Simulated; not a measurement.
# Single-point calculation of Ge$_{2}$Te$_{3}$

Ge$_{2}$Te$_{3}$, computed with RKS wB97M-V/def2-SVP.

The geometry comes from this level: B3LYP-D4/def2-SVP. Figures and captions count atoms from 1; the log counts them from 0 in places.

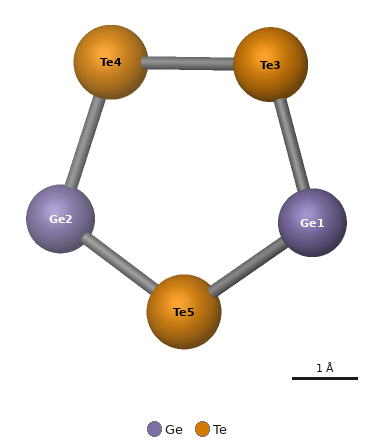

**Figure 1.** The structure (ball-and-stick view, seen at a tilt; atoms are numbered from 1 in the order of the input). Sticks mark near contacts. Bond lengths as drawn: Ge–Te 2.56 to 2.60 Å and Te–Te 2.77 Å.

## Input
```yaml
crystal:
  periodic: [false, false, false]
  atoms:
    - {symbol: Ge, position_ang: [0.753626, -2.162240, 0.150159]}
    - {symbol: Ge, position_ang: [-1.859779, 1.332895, -0.174401]}
    - {symbol: Te, position_ang: [2.221012, -0.063749, 0.134015]}
    - {symbol: Te, position_ang: [0.564223, 2.152062, -0.072307]}
    - {symbol: Te, position_ang: [-1.679082, -1.258978, -0.037476]}
basis:
  gaussian: {orbitals: def2-SVP}
hamiltonian: {xc: {name: wB97M-V}}
scf: {omitted_lower_state_checks: [starts]}
output: {forces: true}
```

Run on 4 threads of Arm Neoverse V1, 23 GiB of memory available, shared host.

Command:
```bash
dft run in.yaml --threads 4 --pin off --events-out ev --progress --plain --max-ram 4787MiB
```

## Log
```
Functional definition: wB97M-V
  name "wB97M-V"
  cite "Mardirossian & Head-Gordon, J. Chem. Phys. 144, 214110 (2016) doi:10.1063/1.4952647"
  cite "Becke, J. Chem. Phys. 107, 8554 (1997) doi:10.1063/1.475007"
  cite "Vydrov & Van Voorhis, J. Chem. Phys. 133, 244103 (2010) doi:10.1063/1.3521275"
  # Of w^i u^j: cxij and so on, Table III.
  parameter omega = 0.3/bohr
  parameter cx = 0.15
  parameter cx01 = 1.007
  parameter cx10 = 0.259
  parameter css00 = 0.443
  parameter css04 = -1.437
  parameter css10 = -4.535
  parameter css20 = -3.390
  parameter css43 = 4.278
  parameter cos00 = 1.000
  parameter cos10 = 1.358
  parameter cos20 = 2.924
  parameter cos21 = -8.812
  parameter cos60 = -1.390
  parameter cos61 = 9.142
  parameter b = 6.0
  parameter c = 0.01
  gx(w, u) = 1 - cx + cx01*u + cx10*w
  gss(w, u) = css00 + css04*u^4 + css10*w + css20*w^2 + css43*w^4*u^3
  gos(w, u) = cos00 + cos10*w + (cos20 + cos21*u)*w^2 + (cos60 + cos61*u)*w^6
  exchange = spin_sum(e_x_unif_sr(omega)*gx(b97_w, b97_u_x)) + cx*exact_x_sr(omega) + exact_x_lr(omega)
  correlation = spin_sum(e_c_pw_mod_same_spin*gss(b97_w, b97_u_same))
      + integral(e_c_pw_mod_opposite_spin*gos(b97_w_opposite, b97_u_opposite)) + vv10(b, c)
these checks for a lower state are left out or cut short: starts
1629 factors; integrals over basis functions are off by at most 2.5e-4 eV
377 factors; integrals over basis functions are off by at most 1.7e-6 eV
mean field evaluation 1: about -134896.0545 eV, gradient 1.8e1 eV
mean field evaluation 2: about -134896.3772 eV, gradient 1.9e1 eV
mean field evaluation 4: about -134897.0875 eV, gradient 9.6e-1 eV
mean field evaluation 8: about -134897.1194 eV, gradient 7.4e-2 eV
mean field evaluation 16: about -134897.1195 eV, gradient 3.8e-4 eV
mean field -134897.11954488 eV, -4957.3777067225 hartree, gradient 6.8e-5 eV, S^2 0.000000; 0 other end points of the search recorded, 0 dependent functions left out
the calculation of the forces begins
reference -134897.11958346 eV, -4957.3777081403 hartree; 68, 68 occupied and 74, 74 virtual orbitals, 1629 factors
Total energy: -134897.11958346 eV, -4957.3777081403 hartree
Atom 0 at     0.753626    -2.162240     0.150159 Å, force    -0.105437     0.445705    -0.028094 eV/Å
Atom 1 at    -1.859779     1.332895    -0.174401 Å, force     0.397592    -0.226845     0.034018 eV/Å
Atom 2 at     2.221012    -0.063749     0.134015 Å, force    -0.512056     0.024776    -0.031574 eV/Å
Atom 3 at     0.564223     2.152062    -0.072307 Å, force    -0.120592    -0.499046     0.017741 eV/Å
Atom 4 at    -1.679082    -1.258978    -0.037476 Å, force     0.340493     0.255411     0.007910 eV/Å
Dipole moment:    -0.017379    -0.013007    -0.000327 e Å
Checks for a lower state left out: starts
```

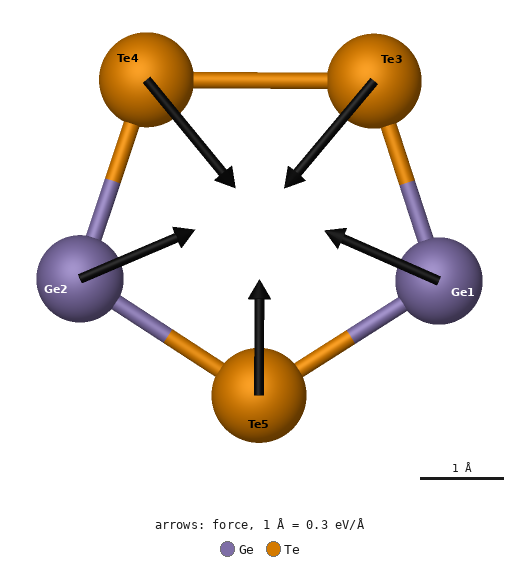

**Figure 2.** Forces on the atoms as black arrows (ball-and-stick view, seen at a tilt; atoms are numbered from 1 in the order of the input). The largest act on Te3, Te4 (0.51 eV/Å); Ge1, Ge2 (0.46 eV/Å); Te5 (0.43 eV/Å). The geometry is not a stationary point of this energy.

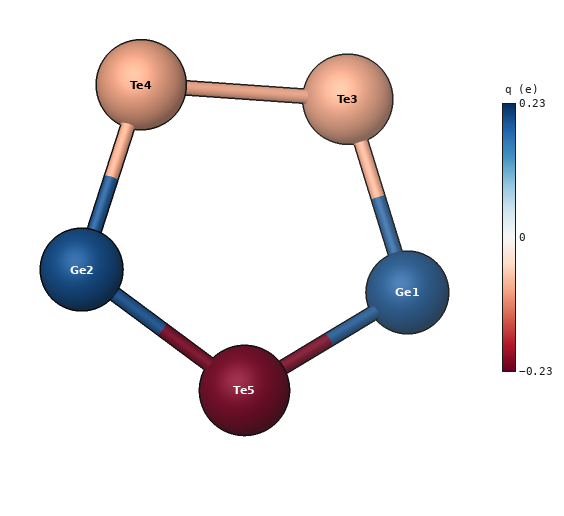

**Figure 3.** Mulliken charges, as the colour of each atom (ball-and-stick view, seen at a tilt; atoms are numbered from 1 in the order of the input). By element: Ge +0.20 and Te −0.22 to −0.09 e.

## Key numbers

| quantity | value |
| --- | --- |
| outcome | converged |
| total energy | −134897.1196 eV |
| SCF solution under orbital rotations | stable |
| largest force (length of the vector) | 0.514 eV/Å |
| dipole moment | 0.10 D |
| wall time | 21 s (CPU time 78 s) |
| peak memory | 0.8 GiB |
